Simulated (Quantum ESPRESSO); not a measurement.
# Strain and the band edges of AlP

Wanted: volume and shear deformation potentials of AlP, with elastic constants from the same runs. The cell was relaxed beforehand at this level; its volume lies 2.5 % under that of the starting entry.

Calculated with Quantum ESPRESSO 7.5; DFT LDA, scalar-relativistic, plane waves, PseudoDojo norm-conserving pseudopotentials.

## 1. The starting structure

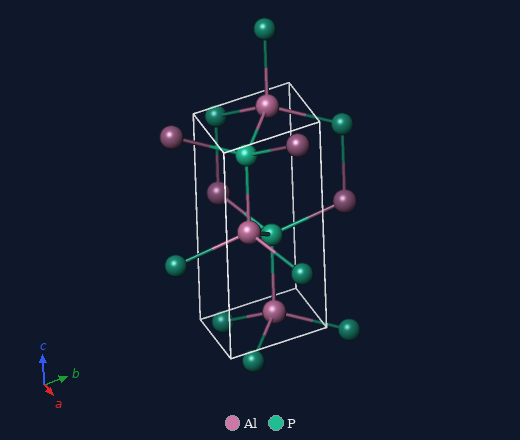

The starting structure, seen slightly off an axis (aluminium pink, phosphorus teal). Some periodic images of atoms are drawn too.

## 2. Ground state

The self-consistent density of the unstrained cell, on which its band runs build.

scf.in reads:

```
&control
   calculation = 'scf'
   prefix = 'x'
   outdir = './tmp'
   pseudo_dir = './pseudo'
   tprnfor = .true.
   tstress = .true.
/
&system
   ibrav = 0
   nat = 4
   ntyp = 2
   ecutwfc = 48.0
   occupations = 'fixed'
   nbnd = 10
/
&electrons
   conv_thr = 1.0d-12
   mixing_beta = 0.7
   electron_maxstep = 100
/
ATOMIC_SPECIES
 Al     26.9815  Al.upf
 P      30.9738  P.upf
CELL_PARAMETERS angstrom
     3.829680231    0.000000000    0.000000000
    -1.914840115    3.316600368    0.000000000
     0.000000000    0.000000000    6.289820807
ATOMIC_POSITIONS crystal
 Al     0.333333333   0.666666667   0.000130265
 Al     0.666666667   0.333333333   0.500130265
 P      0.333333333   0.666666667   0.374869735
 P      0.666666667   0.333333333   0.874869735
K_POINTS automatic
 9 9 4 0 0 0
```

On the command line:

```sh
OMP_NUM_THREADS=1 mpirun -n 4 pw.x -nk 4 -in scf.in > scf.out
```

Log:

```text
Program PWSCF v.7.5

     This program is part of the open-source Quantum ESPRESSO suite
     for quantum simulation of materials; please cite
         "P. Giannozzi et al., J. Phys.:Condens. Matter 21 395502 (2009);
         "P. Giannozzi et al., J. Phys.:Condens. Matter 29 465901 (2017);
         "P. Giannozzi et al., J. Chem. Phys. 152 154105 (2020);
     in publications or presentations arising from this work. More details at

     Message from routine setup:
[...]
Total force =     0.000017     Total SCF correction =     0.000000

     Computing stress (Cartesian axis) and pressure

          total   stress  (Ry/bohr**3)                   (kbar)     P=       -0.01
  -0.00000038   0.00000000   0.00000000           -0.06        0.00        0.00
   0.00000000  -0.00000038   0.00000000            0.00       -0.06        0.00
   0.00000000   0.00000000   0.00000045            0.00        0.00        0.07

     Writing all to output data dir ./tmp/x.save/ :
     XML data file, charge density, pseudopotentials, collected wavefunctions

   JOB DONE.
[key lines of the parts left out:]
!    total energy              =     -37.44801784 Ry
convergence has been achieved in  17 iterations
```

Run time: 8.2 s. Hardware: 4 MPI ranks of Arm Neoverse V1, shared host; peak memory 0.08 GiB.

This step gave:

```
free energy                  : -509.5062 eV
energy per atom              : -127.3766 eV
volume per atom              : 19.97 Å³
pressure                     : -0.001667 GPa
gap on the ground-state mesh : 1.830 eV
```

At this level the gap is 1.83 eV on the k-mesh of the self-consistent run, which can miss the band edges.

## 3. Effective masses

The curvature is taken from levels at small steps around each extremum, in 13 directions and at two step lengths.

bands.in reads:

```
&control
  verbosity = 'high'
   calculation = 'bands'
   prefix = 'x'
   outdir = './tmp'
   pseudo_dir = './pseudo'
/
&system
  nbnd = 18
   ibrav = 0
   nat = 4
   ntyp = 2
   ecutwfc = 48.0
   occupations = 'fixed'
/
&electrons
  diago_full_acc = .true.
  diago_thr_init = 1.0d-9
   conv_thr = 1.0d-12
   mixing_beta = 0.7
   electron_maxstep = 100
/
ATOMIC_SPECIES
 Al     26.9815  Al.upf
 P      30.9738  P.upf
CELL_PARAMETERS angstrom
     3.829680231    0.000000000    0.000000000
    -1.914840115    3.316600368    0.000000000
     0.000000000    0.000000000    6.289820807
ATOMIC_POSITIONS crystal
 Al     0.333333333   0.666666667   0.000130265
 Al     0.666666667   0.333333333   0.500130265
 P      0.333333333   0.666666667   0.374869735
 P      0.666666667   0.333333333   0.874869735
K_POINTS crystal
 212
   0.000000000 -0.500000000  0.000000000 1
   0.024380502 -0.512190251  0.000000000 1
   0.000000000 -0.478885866  0.000000000 1
   0.000000000 -0.500000000  0.040042243 1
   0.017239618 -0.493689862  0.000000000 1
   0.017239618 -0.523549756  0.000000000 1
   0.017239618 -0.508619809  0.028314141 1
   0.017239618 -0.508619809 -0.028314141 1
      [... 204 more points cut here ...]
```

On the command line:

```sh
OMP_NUM_THREADS=1 mpirun -n 4 pw.x -nk 4 -in bands.in > bands.out
```

Log:

```text
[banner, memory and clock lines left out]
Program PWSCF v.7.5

     Atomic positions and unit cell read from directory:
     ./tmp/x.save/

     Message from routine setup:
     using ibrav=0 with symmetry is DISCOURAGED, use correct ibrav instead

     G-vector sticks info

     bravais-lattice index     =            0
     lattice parameter (alat)  =       7.2370  a.u.
     unit-cell volume          =     539.1263 (a.u.)^3
     number of atoms/cell      =            4
     number of atomic types    =            2
     number of electrons       =        16.00
[...]
-4.9273  -4.2011  -0.3917   0.5183   1.4878   2.8414   2.9810   4.2164
[...]
15.8589  16.2651

          k = 0.0000-0.5530 0.0000 (  3034 PWs)   bands (ev):

[...]
15.8404  16.2588

          k = 0.0000-0.5774 0.0244 (  3032 PWs)   bands (ev):

[...]
15.8759  16.3649

     [... levels at further points cut ...]
          k = 0.0106-0.0106-0.0106 (  3009 PWs)   bands (ev):

    -6.6146  -4.8793  -0.6564   4.1541   4.1658   4.9865   5.1087   5.1195
     7.4834   8.3973   9.2943   9.3031   9.7973  10.8817  10.8908  12.2534
    12.2651  14.1509

     XML data file, pseudopotentials, collected wavefunctions
```

It took 37 s on 4 MPI ranks; peak memory 0.08 GiB; 2.5 min of CPU time.

Numbers from this step:

- gap: 1.789 eV
- least direct gap at the extrema: 2.347 eV

Principal masses from central differences at 0.008 and 0.03 1/Å; none where several bands meet, where no mass tensor could be fitted or where the gap at the point is too small for a parabola; 0.04 and 0.08 1/Å away from Γ, extrapolated to zero step, since the plane-wave count jumps with k; further search points (duplicates, points on the flank of a listed extremum, points without a mass tensor) are left out. Band extrema:

```csv
band,point,k1,k2,k3,valleys in the zone,degeneracy,E - E_VBM (eV),direct gap there (eV),m1 (m_e),m2 (m_e),m3 (m_e),DOS mass of one valley (m_e),conductivity mass (m_e),non-parabolicity (1/eV)
conduction,M,0,0.5,0,3,1,1.789,2.665,0.131,1.02,1.02,0.515,0.314,-
conduction,K,0.3333,0.3333,0,2,1,2.035,4.569,0.276,0.468,0.468,0.392,0.38,-
valence,Γ,0,0,0,1,2,0,2.347,-,-,-,-,-,-
```

The refined gap is 1.789 eV, 41 meV under the value on the ground-state mesh, which misses an extremum.

## 4. Ground state of the strained cell: uniform, +1 %

Uniform scaling of the cell gives the volume potentials and the stiffness against it.

The cell differs from the one that the last finished run ended in (a 3.830 → 3.868 Å, b 3.830 → 3.868 Å, c 6.290 → 6.353 Å).

relax.in reads:

```
&control
   calculation = 'relax'
   prefix = 'x'
   outdir = './tmp'
   pseudo_dir = './pseudo'
   tprnfor = .true.
   tstress = .true.
   forc_conv_thr = 1.5d-04
   etot_conv_thr = 1.0d-06
   nstep = 40
/
&system
   ibrav = 0
   nat = 4
   ntyp = 2
   ecutwfc = 48.0
   occupations = 'fixed'
   nbnd = 10
/
&electrons
   conv_thr = 1.0d-10
   mixing_beta = 0.7
   electron_maxstep = 100
/
&ions
/
ATOMIC_SPECIES
 Al     26.9815  Al.upf
 P      30.9738  P.upf
CELL_PARAMETERS angstrom
     3.867977033    0.000000000    0.000000000
    -1.933988516    3.349766372    0.000000000
     0.000000000    0.000000000    6.352719015
ATOMIC_POSITIONS crystal
 Al     0.333333333   0.666666667   0.000130265
 Al     0.666666667   0.333333333   0.500130265
 P      0.333333333   0.666666667   0.374869735
 P      0.666666667   0.333333333   0.874869735
K_POINTS automatic
 6 6 4 0 0 0
```

On the command line:

```sh
OMP_NUM_THREADS=1 mpirun -n 4 pw.x -nk 4 -in relax.in > relax.out
```

Log:

```text
[banner, memory and clock lines left out]
Program PWSCF v.7.5

     Message from routine setup:
     using ibrav=0 with symmetry is DISCOURAGED, use correct ibrav instead

     G-vector sticks info

     bravais-lattice index     =            0
     lattice parameter (alat)  =       7.3094  a.u.
     unit-cell volume          =     555.4624 (a.u.)^3
     number of atoms/cell      =            4
     number of atomic types    =            2
     number of electrons       =        16.00
[...]
bfgs converged in   3 scf cycles and   2 bfgs steps
     (criteria: energy <  1.0E-06 Ry, force <  1.5E-04 Ry/Bohr)

     End of BFGS Geometry Optimization

     Final energy             =     -37.4458719112 Ry

     File ./tmp/x.bfgs deleted, as requested
Begin final coordinates

ATOMIC_POSITIONS (crystal)
[...]
P                0.3333333330        0.6666666670        0.3749192268
P                0.6666666670        0.3333333330        0.8749192268
End final coordinates

     XML data file, charge density, pseudopotentials, collected wavefunctions
[key lines of the parts left out:]
!    total energy              =     -37.44587191 Ry
convergence has been achieved in   5 iterations
```

Elapsed: 11 s, on 4 MPI ranks; peak memory 0.19 GiB.

No atom moved by 0.005 Å in the relaxation.

## 5. Strained cell: uniform, +1 %

The levels at the band extrema in this cell.

bands.in reads:

```
&control
  verbosity = 'high'
   calculation = 'bands'
   prefix = 'x'
   outdir = './tmp'
   pseudo_dir = './pseudo'
/
&system
  nbnd = 16
   ibrav = 0
   nat = 4
   ntyp = 2
   ecutwfc = 48.0
   occupations = 'fixed'
/
&electrons
  diago_full_acc = .true.
  diago_thr_init = 1.0d-9
   conv_thr = 1.0d-10
   mixing_beta = 0.7
   electron_maxstep = 100
/
ATOMIC_SPECIES
 Al     26.9815  Al.upf
 P      30.9738  P.upf
CELL_PARAMETERS angstrom
     3.867977033    0.000000000    0.000000000
    -1.933988516    3.349766372    0.000000000
     0.000000000    0.000000000    6.352719015
ATOMIC_POSITIONS crystal
 Al     0.333333333   0.666666667   0.000080773
 Al     0.666666667   0.333333333   0.500080773
 P      0.333333333   0.666666667   0.374919227
 P      0.666666667   0.333333333   0.874919227
K_POINTS crystal
 8
   0.500000000  0.500000000  0.000000000 1
   0.000000000  0.500000000  0.000000000 1
   0.500000000  0.000000000  0.000000000 1
   0.500000000  0.500000000 -0.370019804 1
   0.000000000  0.500000000 -0.370019804 1
   0.500000000  0.000000000 -0.370019804 1
   0.333333333  0.333333333  0.000000000 1
   0.000000000  0.000000000  0.000000000 1
```

On the command line:

```sh
OMP_NUM_THREADS=1 mpirun -n 4 pw.x -nk 4 -in bands.in > bands.out
```

Log:

```text
[banner, memory and clock lines left out]
Program PWSCF v.7.5

     Atomic positions and unit cell read from directory:
     ./tmp/x.save/

     Message from routine setup:
     using ibrav=0 with symmetry is DISCOURAGED, use correct ibrav instead

     G-vector sticks info

     bravais-lattice index     =            0
     lattice parameter (alat)  =       7.3094  a.u.
     unit-cell volume          =     555.4624 (a.u.)^3
     number of atoms/cell      =            4
     number of atomic types    =            2
     number of electrons       =        16.00
[...]
k = 0.0000 0.5774 0.0000 (  3118 PWs)   bands (ev):

    -5.1098  -4.4123  -0.5789   0.3073   1.3048   2.6499   2.7755   3.9794
[...]
k = 0.5000 0.2887 0.0000 (  3118 PWs)   bands (ev):

[...]
k = 0.5000 0.8660-0.2253 (  3130 PWs)   bands (ev):

[...]
[... levels at further points cut ...]
          k = 0.0000 0.0000 0.0000 (  3039 PWs)   bands (ev):

    -6.7274  -5.0622  -0.8094   3.9077   3.9077   4.7173   4.8347   4.8347
     7.0826   7.8457   8.9827   8.9827   9.4527  10.5436  10.5436  11.9744

     XML data file, pseudopotentials, collected wavefunctions
```

It took 2.1 s on 4 MPI ranks; peak memory 0.19 GiB.

From the highest filled level of the list; bands 1 to 8 are filled. Levels at the listed points:

```csv
k1,k2,k3,band 6 (eV),band 7 (eV),band 8 (eV),band 9 (eV),band 10 (eV),band 11 (eV)
0.5,0.5,0,-2.185,-2.059,-0.8552,1.812,3.264,3.856
0,0.5,0,-2.185,-2.059,-0.8552,1.812,3.264,3.856
0.5,0,0,-2.185,-2.059,-0.8552,1.812,3.264,3.856
0.5,0.5,-0.37,-1.871,-1.384,-1.364,1.934,2.226,3.536
0,0.5,-0.37,-1.871,-1.384,-1.364,1.934,2.226,3.536
0.5,0,-0.37,-1.871,-1.384,-1.364,1.934,2.226,3.536
0.3333,0.3333,0,-2.612,-2.612,-2.449,2.11,5.981,5.981
0,0,0,-0.1173,0,0,2.248,3.011,4.148
```

## 6. Ground state of the strained cell: uniform, -1 %

The same strain reversed: the difference of the two runs gives the linear term.

The cell differs from the one that the last finished run ended in (a 3.868 → 3.791 Å, b 3.868 → 3.791 Å, c 6.353 → 6.227 Å).

Edit relax.in of step 4 so:

```diff
@@ -30,5 +30,5 @@
 CELL_PARAMETERS angstrom
-     3.867977033    0.000000000    0.000000000
-    -1.933988516    3.349766372    0.000000000
-     0.000000000    0.000000000    6.352719015
+     3.791383428    0.000000000    0.000000000
+    -1.895691714    3.283434365    0.000000000
+     0.000000000    0.000000000    6.226922599
 ATOMIC_POSITIONS crystal
```

On the command line:

```sh
OMP_NUM_THREADS=1 mpirun -n 4 pw.x -nk 4 -in relax.in > relax.out
```

Log:

```text
[banner, memory and clock lines left out]
Program PWSCF v.7.5

     Message from routine setup:
     using ibrav=0 with symmetry is DISCOURAGED, use correct ibrav instead

     G-vector sticks info

     bravais-lattice index     =            0
     lattice parameter (alat)  =       7.1647  a.u.
     unit-cell volume          =     523.1137 (a.u.)^3
     number of atoms/cell      =            4
     number of atomic types    =            2
     number of electrons       =        16.00
[...]
(criteria: energy <  1.0E-06 Ry, force <  1.5E-04 Ry/Bohr)

     End of BFGS Geometry Optimization

     Final energy             =     -37.4457146248 Ry
Begin final coordinates

ATOMIC_POSITIONS (crystal)
Al               0.3333333330        0.6666666670        0.0001302650
Al               0.6666666670        0.3333333330        0.5001302650
P                0.3333333330        0.6666666670        0.3748697350
P                0.6666666670        0.3333333330        0.8748697350
End final coordinates

     XML data file, charge density, pseudopotentials, collected wavefunctions
[key lines of the parts left out:]
!    total energy              =     -37.44571462 Ry
convergence has been achieved in  14 iterations
```

It took 4.9 s on 4 MPI ranks; peak memory 0.19 GiB.

No atom moved by 0.005 Å in the relaxation.

## 7. Strained cell: uniform, -1 %

Edit bands.in of step 5 so:

```diff
@@ -26,10 +26,10 @@
 CELL_PARAMETERS angstrom
-     3.867977033    0.000000000    0.000000000
-    -1.933988516    3.349766372    0.000000000
-     0.000000000    0.000000000    6.352719015
+     3.791383428    0.000000000    0.000000000
+    -1.895691714    3.283434365    0.000000000
+     0.000000000    0.000000000    6.226922599
 ATOMIC_POSITIONS crystal
- Al     0.333333333   0.666666667   0.000080773
- Al     0.666666667   0.333333333   0.500080773
- P      0.333333333   0.666666667   0.374919227
- P      0.666666667   0.333333333   0.874919227
+ Al     0.333333333   0.666666667   0.000130265
+ Al     0.666666667   0.333333333   0.500130265
+ P      0.333333333   0.666666667   0.374869735
+ P      0.666666667   0.333333333   0.874869735
 K_POINTS crystal
```

On the command line:

```sh
OMP_NUM_THREADS=1 mpirun -n 4 pw.x -nk 4 -in bands.in > bands.out
```

Log:

```text
[banner, memory and clock lines left out]
Program PWSCF v.7.5

     Atomic positions and unit cell read from directory:
     ./tmp/x.save/

     Message from routine setup:
     using ibrav=0 with symmetry is DISCOURAGED, use correct ibrav instead

     G-vector sticks info

     bravais-lattice index     =            0
     lattice parameter (alat)  =       7.1647  a.u.
     unit-cell volume          =     523.1137 (a.u.)^3
     number of atoms/cell      =            4
     number of atomic types    =            2
     number of electrons       =        16.00
[...]
k = 0.0000 0.5774 0.0000 (  2950 PWs)   bands (ev):

    -4.7397  -3.9769  -0.2052   0.7354   1.6781   3.1065   3.2023   4.5259
[...]
k = 0.5000 0.2887 0.0000 (  2950 PWs)   bands (ev):

[...]
k = 0.5000 0.8660-0.2253 (  2936 PWs)   bands (ev):

[...]
[... levels at further points cut ...]
          k = 0.0000 0.0000 0.0000 (  2923 PWs)   bands (ev):

    -6.4982  -4.6822  -0.5048   4.4451   4.4451   5.2958   5.4254   5.4254
     7.8675   8.9309   9.6253   9.6253  10.1509  11.2411  11.2411  12.5722

     XML data file, pseudopotentials, collected wavefunctions
```

The job ended after 1.8 s (4 MPI ranks; peak memory 0.19 GiB).

From the highest filled level of the list; bands 1 to 8 are filled. Levels at the listed points:

```csv
k1,k2,k3,band 6 (eV),band 7 (eV),band 8 (eV),band 9 (eV),band 10 (eV),band 11 (eV)
0.5,0.5,0,-2.319,-2.223,-0.8995,1.756,3.282,3.99
0,0.5,0,-2.319,-2.223,-0.8995,1.756,3.282,3.99
0.5,0,0,-2.319,-2.223,-0.8995,1.756,3.282,3.99
0.5,0.5,-0.37,-1.987,-1.47,-1.448,1.949,2.213,3.543
0,0.5,-0.37,-1.987,-1.47,-1.448,1.949,2.213,3.543
0.5,0,-0.37,-1.987,-1.47,-1.448,1.949,2.213,3.543
0.3333,0.3333,0,-2.792,-2.792,-2.625,1.953,6.114,6.265
0,0,0,-0.1296,0,0,2.442,3.506,4.2
```

## 8. Ground state of the strained cell: along x, +1 %

A stretch along x gives the potentials and stresses for that axis.

The cell differs from the one that the last finished run ended in (a 3.791 → 3.868 Å, b 3.791 → 3.839 Å, c 6.227 → 6.290 Å, γ 120.0 → 120.2°).

Edit relax.in of step 6 so:

```diff
@@ -30,5 +30,5 @@
 CELL_PARAMETERS angstrom
-     3.791383428    0.000000000    0.000000000
-    -1.895691714    3.283434365    0.000000000
-     0.000000000    0.000000000    6.226922599
+     3.867977033    0.000000000    0.000000000
+    -1.933988516    3.316600368    0.000000000
+     0.000000000    0.000000000    6.289820807
 ATOMIC_POSITIONS crystal
```

On the command line:

```sh
OMP_NUM_THREADS=1 mpirun -n 4 pw.x -nk 4 -in relax.in > relax.out
```

Log:

```text
[banner, memory and clock lines left out]
Program PWSCF v.7.5

     Message from routine setup:
     using ibrav=0 with symmetry is DISCOURAGED, use correct ibrav instead

     G-vector sticks info

     bravais-lattice index     =            0
     lattice parameter (alat)  =       7.3094  a.u.
     unit-cell volume          =     544.5176 (a.u.)^3
     number of atoms/cell      =            4
     number of atomic types    =            2
     number of electrons       =        16.00
[...]
bfgs converged in  11 scf cycles and  10 bfgs steps
     (criteria: energy <  1.0E-06 Ry, force <  1.5E-04 Ry/Bohr)

     End of BFGS Geometry Optimization

     Final energy             =     -37.4470089906 Ry

     File ./tmp/x.bfgs deleted, as requested
Begin final coordinates

ATOMIC_POSITIONS (crystal)
[...]
P                0.3321336844        0.6642673698        0.3752815147
P                0.6678663156        0.3357326302        0.8752815147
End final coordinates

     XML data file, charge density, pseudopotentials, collected wavefunctions
[key lines of the parts left out:]
!    total energy              =     -37.44700899 Ry
convergence has been achieved in   6 iterations
```

Elapsed: 47 s, on 4 MPI ranks; peak memory 0.19 GiB; 3.1 min of CPU time.

Step by step:

```csv
step,energy less that of the first step (eV),largest force (eV/Å)
1,0.0000,0.0934
2,-0.0005,0.0590
3,-0.0008,0.0221
4,-0.0008,0.0053
5,-0.0008,0.0058
6,-0.0008,0.0061
7,-0.0008,0.0061
8,-0.0009,0.0059
9,-0.0009,0.0054
10,-0.0009,0.0044
11,-0.0009,0.0027
```

Final coordinates:

```xyz
4
Lattice="3.8680 0.0000 0.0000 -1.9340 3.3166 0.0000 0.0000 0.0000 6.2898" Properties=species:S:1:pos:R:3 pbc="T T T"
Al    0.0000    2.2112   -0.0018
Al    1.9340    1.1054    3.1431
P     0.0000    2.2031    2.3605
P     1.9340    1.1135    5.5054
```

The relaxation ends 0.2 meV an atom lower, with a largest force of 0.0027 eV/Å.

[end of part 1 of 2]

[Launcher and loader lines and one remark on files are left out of these logs.]

[Logs are printed without paths, hosts, clocks, repeated set-up lines and the standing remarks that a program may print on its own settings, such as how far it seeks lower states.]

[Hosts, paths, dates, database ids (printed as entryN), source tags and the programs' standing remarks are cut or masked in the printed files.]
